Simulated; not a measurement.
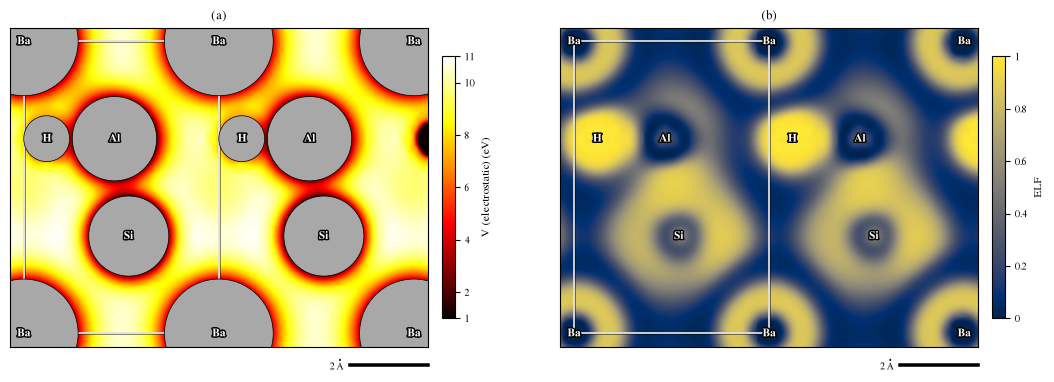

Figure 1: BaAlSiH. (a) electrostatic potential (local pseudopotential plus Hartree) felt by an electron; (b) electron localisation function on the (110) plane of the conventional cell. Grey discs cover the atomic cores in the potential map.

Space group P3m1; a structure from a database of computed crystals, not necessarily the ambient phase; changed on purpose from its base cell (in-plane strain +0.01, out-of-plane length and atoms relaxed by PAW).

These are results of DFT, PBEsol, PAW with the program's default frozen-core files, scalar-relativistic; relaxation of cell and atoms, not measurements.

Core electrons are frozen (PAW), and the valence fields are smoothed inside the atomic spheres.

### Describe what can be read from this map.

- Atoms in the plane: Ba, Al, Si and H.
- Al–H (1.75 Å): the ELF climbs to about 1 towards the hydrogen.
- Al–Si (2.53 Å): the ELF peaks at about 0.90 between the atoms.
- Ba–H (2.58 Å): the ELF climbs to about 1 towards the hydrogen.
- Ba–Si (3.42 Å): the ELF peaks at about 0.75 in the valence shell of Si, 1.0 Å from its nucleus, and drops to about 0.15 between the two atoms.
- Ba–Si (3.69 Å): the ELF peaks at about 0.75 in the valence shell of Si, 1.1 Å from its nucleus, and drops to about 0.10 between the two atoms.
- The features right at Ba lie inside the PAW spheres, where the map follows smoothed inner orbitals and isn't to be read closely.
- Outside the cores the potential energy rises away from the atoms and is highest about 1.8 Å from the nearest atoms; its zero is arbitrary.

Time and hardware: the PBEsol relaxation behind this (4 atoms in its input) took 16 s of wall time on one thread of Intel Xeon Platinum 8375C (Ice Lake), with a peak memory of 0.41 GiB. The command was `dft run input.yaml --threads 1 --pin off --max-ram 3072MiB --backend cpu --events-out ev --progress --plain --runs-dir out`. The host was shared with other jobs. The program was a development build.
